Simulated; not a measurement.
# Single-point calculation, with input and output: NaLi3

NaLi3 (4 atoms in the cell), computed with DFT PBEsol, scalar-relativistic, plane waves, PAW, no spin polarisation.

The structure derives from a Materials Project entry.

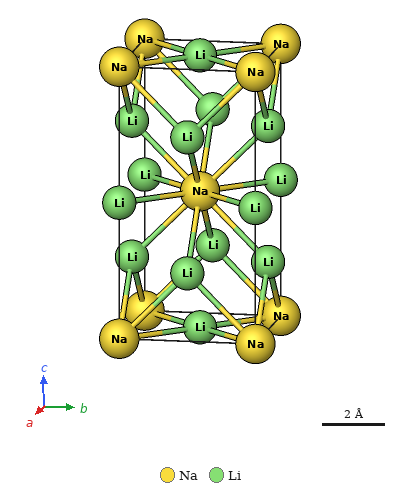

Figure 1. The structure (ball-and-stick view of the cell 2 times as large as that of the calculation, set on its symmetry axes, seen slightly off an axis).

Input file
```yaml
crystal:
  lattice:
    - [4.4718236223, 0.0, 0.0]
    - [0.0, 4.4718236223, 0.0]
    - [-2.2359118111, -2.2359118111, 4.4877471104]
  atoms:
    - { symbol: Na, position: [0.0, 0.0, 0.0] }
    - { symbol: Li, position: [0.25, 0.75, 0.5] }
    - { symbol: Li, position: [0.75, 0.25, 0.5] }
    - { symbol: Li, position: [0.5, 0.5, 0.0] }
basis:
  ecutwfc: 420
  fft_grid_basis: typed
kpoints:
  mp_grid: { grid: [8, 8, 8] }
hamiltonian:
  xc: pbesol
  pseudopotentials: { kind: paw }
scf:
  occupations: { method: gaussian, width: 0.05 }
output:
  forces: true
  stress: true
  eigenvalues: true
  bader: true
  write_density: true
  volumetric_format: npy
  elf: true
```

Hardware: 1 thread of Arm Neoverse N1, 98 GiB of memory available, shared host.

Run as:
```bash
dft run input.yaml --threads 1 --pin off --max-ram 2560MiB --backend cpu --events-out ev --progress --plain --runs-dir out
```

The program's output
```
Engine: dft, aarch64-unknown-linux-gnu
Pseudopotentials: kind: paw
Pseudopotential: Na, paw, valence charge 9, recommended cutoff 420 eV (normal), Na.paw
Pseudopotential: Li, paw, valence charge 3, recommended cutoff 420 eV (normal), Li.paw
Functional definition: PBEsol
  exchange = pbesol_x
  correlation = pbesol_c
Crystal: 4 atoms, lattice volume = 89.742 Å³
Basis set: ecut = 420 eV, 1759 PW (Γ), exchange–correlation on 60×60×80 points (8 copies of the dense FFT grid, shifted against one another)
Bands: 13, of which v1, the nominal top of the filled ones, is band 9 counted from 1 (8 counted from 0)
Symmetry: 16 space group operations
Space group: I4/mmm (ITA 139), of the structure as read, at distance tolerance 4.5e-5 Å
k-points: 59 of 512
Non-local potential: Na, projectors of the file, l = 0: 3, l = 1: 2, l = 2: 1
Non-local potential: Li, projectors of the file, l = 0: 3, l = 1: 2, l = 2: 1
PAW form: soft (Blöchl's): semilocal exchange-correlation on the pseudo side does not see the compensation charge
PAW frozen core: Na, regenerated for the run's functional, and the local potential with it (the file was generated under x = pbe(κ = 0.804, μ = 0.2195149727645171), c = pbe(β = 0.06672455060314922))
PAW one-centre angular grid: Na, 110 points (default); XC on 64 Gauss nodes
PAW one-centre angular grid: Li, 110 points (default); XC on 64 Gauss nodes
Initial density: superposition of atomic densities (neutral atoms: chi_scale 0, normalization atom), corrected by the library's trained network
Initial wavefunctions: pseudopotential atomic-orbital guess
Functional: x = pbesol(κ = 0.804, μ = 0.12345679012345678), c = pbesol(β = 0.046)
SCF iter   1: F=—  HF=-2084.679793 eV  |F-HF|=—  |Δ(HF+E_count)|=         —  Δρ=1.89e-3  dr2=2.60e-3  ethr=1.77e-3  ⟨swp⟩=4.3  Hψ=3654  notcnv=0
preconditioner: auto → Kerker (q_TF=auto, 2.087 Å⁻¹)  [metal: Δε(μ)=0.021 eV  Ē_g=3.854 eV  σ=0.050 eV  W_gap=0.22  n_scr=14 (ndim 8)  ℏωp=7.8 eV  f_vac=0.000  D(μ)=1.38/eV (n_scr^D=10)]
SCF iter   2: F=—  HF=-2084.677291 eV  |F-HF|=—  |Δ(HF+E_count)|=   2.50e-3  Δρ=8.98e-4  dr2=1.10e-3  ethr=1.44e-5  ⟨swp⟩=2.6  Hψ=1801  notcnv=0
SCF iter   3: F=—  HF=-2084.676735 eV  |F-HF|=—  |Δ(HF+E_count)|=   5.56e-4  Δρ=3.01e-4  dr2=2.34e-4  ethr=6.14e-6  ⟨swp⟩=2.0  Hψ=942  notcnv=0
SCF iter   4: F=—  HF=-2084.676665 eV  |F-HF|=—  |Δ(HF+E_count)|=   6.95e-5  Δρ=9.86e-5  dr2=2.06e-5  ethr=1.30e-6  ⟨swp⟩=1.8  Hψ=823  notcnv=0
SCF iter   5: F=—  HF=-2084.676651 eV  |F-HF|=—  |Δ(HF+E_count)|=   1.49e-5  Δρ=2.52e-5  dr2=7.91e-7  ethr=1.15e-7  ⟨swp⟩=2.0  Hψ=1050  notcnv=0
SCF iter   6: F=-2084.676650 eV  HF=-2084.676650 eV  |F-HF|=1.72e-8  |Δ(HF+E_count)|=   1.07e-7  Δρ=5.63e-6  dr2=2.65e-8  ethr=5.56e-10  ⟨swp⟩=2.9  Hψ=3002  notcnv=0
SCF 1 converged in 6 iterations: F = -2084.676650 eV  dr2 = 2.65e-8
  greatest PAW one-centre occupation: 0.999 electrons in one spin orbital (limit 2), on the Li atom at site 3 (counted from 0), in its partial waves of l = 0
SCF converged after 6 iterations
Free energy (F): -2084.676650 eV
Harris-Foulkes:  -2084.676650 eV  (|F-HF|=1.72e-8)
Internal energy: -2084.674960 eV  (E = F + TS)
E sigma→0 (E₀):  -2084.675805 eV
Entropy (-TS):   -0.001690 eV (-0.423 meV/atom)
Fermi energy:    1.677456 eV
--- Per-component energies (eV) ---
  E_band       = -502.556642
  E_kinetic    = 184.166823
  E_local      = -1875.580440  (includes V_loc(G=0)·N_el)
  E_nonlocal   = 16.532992
  E_hartree    = 666.794012
  E_xc         = -67.674782
  E_vxc        = -87.560978  (∫ρ·V_xc dr)
  E_paw        = -312.154002  (= ΣΔE_a)
  E_vpaw       = -73.698065  (= ΣTr[D̂ρ^β])
  E_aug_tail   = 0.000012  (compensation charges beyond the density's cutoff)
  E_ewald      = -696.814268
  E_core_change = 0.054694  (= ΣΔE_core)
  E_smearing   = -0.001690  (= −TS)
  E_closure    = -0.000000  (closes the sum)
  Σ components = -2084.676650   (vs F -2084.676650, Δ=0.00e0)
--- Forces (eV/Å), atoms counted from 1 ---
  atom   1  Na     0.00000000     0.00000000     0.00000000
  atom   2  Li    -0.00000000     0.00000000    -0.00000000
  atom   3  Li     0.00000000    -0.00000000     0.00000000
  atom   4  Li     0.00000000     0.00000000     0.00000000
  max |Σ_I F_I| component: 2.38e-30 eV/Å
--- Stress (GPa, compression-positive) ---
        0.993415      -0.000000       0.000000
       -0.000000       0.993415       0.000000
        0.000000       0.000000       1.117665
  P = ⅓ Tr σ = 1.0348 GPa (10.348 kbar)
--- Band table (eV; the first three rows and the last of 59) ---
  k-point 0: bands = ["-50.4358", "-44.5664", "-44.5542", "-44.5531", "-22.5329", "-22.5329", "-22.5280", "-2.0299", "3.1917", "4.6439", "4.6439", "5.3015", "5.4546"]
  k-point 1: bands = ["-50.4358", "-44.5660", "-44.5542", "-44.5535", "-22.5329", "-22.5329", "-22.5280", "-1.9331", "2.5090", "4.1959", "4.1959", "5.3295", "6.1139"]
  k-point 2: bands = ["-50.4358", "-44.5649", "-44.5546", "-44.5542", "-22.5329", "-22.5329", "-22.5282", "-1.6433", "1.4058", "3.6919", "3.6919", "5.3988", "6.0242"]
  k-point 58: bands = ["-50.4357", "-44.5584", "-44.5584", "-44.5566", "-22.5358", "-22.5358", "-22.5277", "1.1621", "1.2474", "1.4797", "1.4797", "4.9358", "4.9358"]
--- Bader charges: 4 sites ---
  site symbol  charge [e]  shift [e] shared [e]
     0     Na      0.4986     0.0000    -0.1686
     1     Li      0.7813     0.0023     0.0649
     2     Li      0.7813     0.0023     0.0649
     3     Li      0.7770     0.0005     0.0388
  maxima off the nuclei: 16, with 2.8382 electrons
  on the straight line to a nucleus their density falls by 1.9e-2 to 2.1e-2 of itself; PAW files or a low cutoff
  can make one that falls by little (a run on other files and one at a higher cutoff tell): if they did, read the shared
  charge, to which what the maxima have on the atom's side is counted
  estimated error of the sums over rays = 1.7e-3 e
```

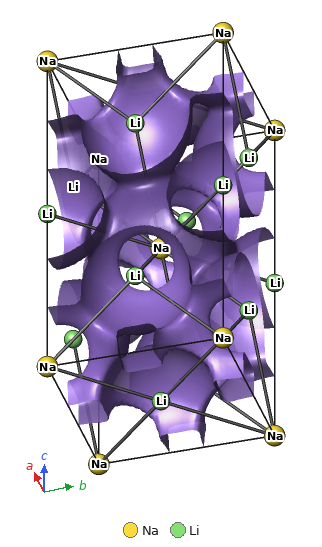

Figure 2. Isosurface of the electron localisation function at 0.55 (purple), seen at an oblique angle. Core shells and regions of very low density are left out. Sticks mark near contacts. The outline is the cell set on symmetry axes. The ELF exceeds this value in one network that runs through the whole crystal, counted in one cell of 8 atoms.  Values along the shortest contacts: Na–Li (3.16 Å): the ELF is about 0.35 at the midpoint, as expected for metallic bonding. Core electrons are frozen (PAW), so the fields are smoothed inside the atomic spheres.

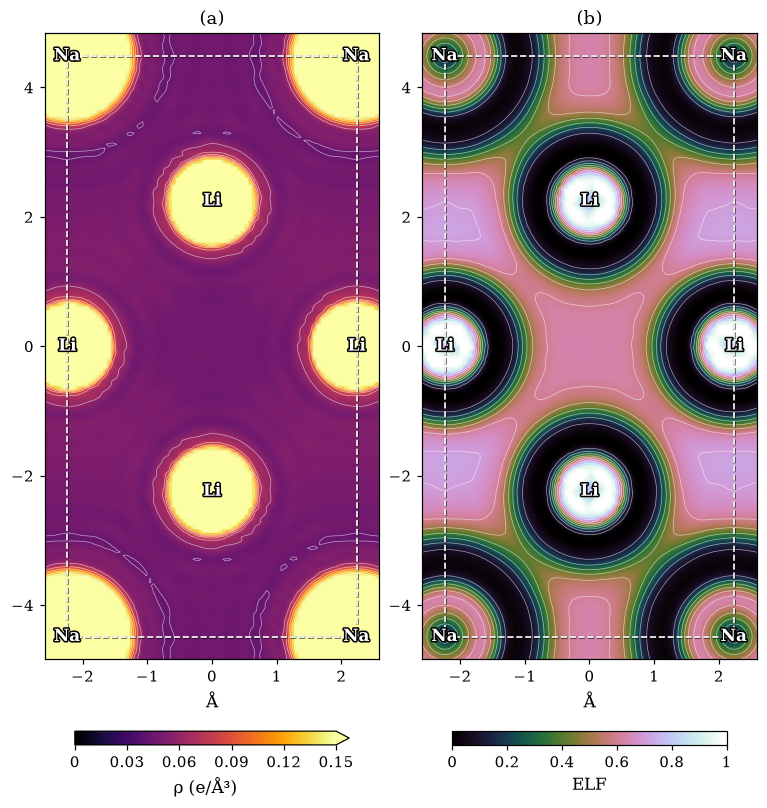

Figure 3. (a) valence pseudo-density; (b) electron localisation function on the (100) plane of the conventional cell. Atoms in the plane: Na and Li. Na–Li (3.17 Å): ρ is about 0.04 e/Å³ halfway; the ELF is about 0.35 at the midpoint (no localised pair between them). Away from the nuclei the density in this plane falls to 0.04 e/Å³ at its lowest.5. The strong features right at Na and Li lie inside the PAW spheres (semicore, d or f shells) and say nothing about bonding.

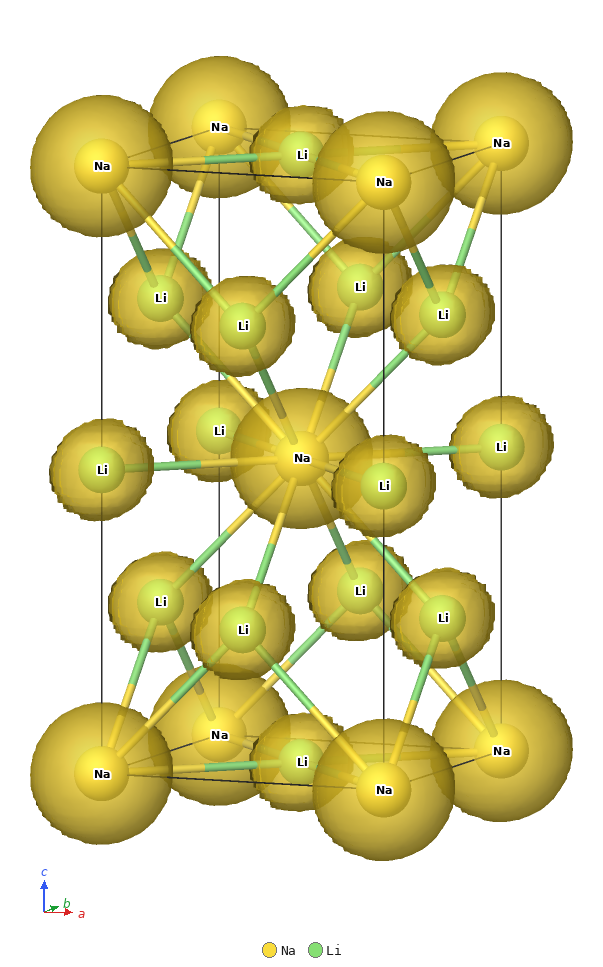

Figure 4. Isosurface of the valence electron density at 0.1 e/Å³ (yellow), seen slightly off an axis. Sticks mark near contacts. The outline is the cell set on symmetry axes. At this value the density breaks into separate islands; it holds about 75 % of the electrons treated as valence (semicore included). It is pinched off along the Na–Li (3.16 Å) contacts. On the grid the lowest density along these lines, outside the cores, is 0.05 e/Å³ (Na–Li, 3.16 Å).

Summary

```json
{"quantity": "outcome", "value": "converged"}
{"quantity": "space group (tolerance 0.01 Å)", "value": "I4/mmm (139)"}
{"quantity": "electrons treated", "value": "18"}
{"quantity": "free energy", "value": "−2084.6767 eV"}
{"quantity": "Fermi energy", "value": "1.677 eV"}
{"quantity": "gap on the k-point mesh", "value": "none (metallic)"}
{"quantity": "pressure", "value": "1.03 GPa"}
{"quantity": "largest force (length of the vector)", "value": "under 0.001 eV/Å"}
{"quantity": "wall time", "value": "4.6 min"}
{"quantity": "peak memory", "value": "0.35 GiB"}
```
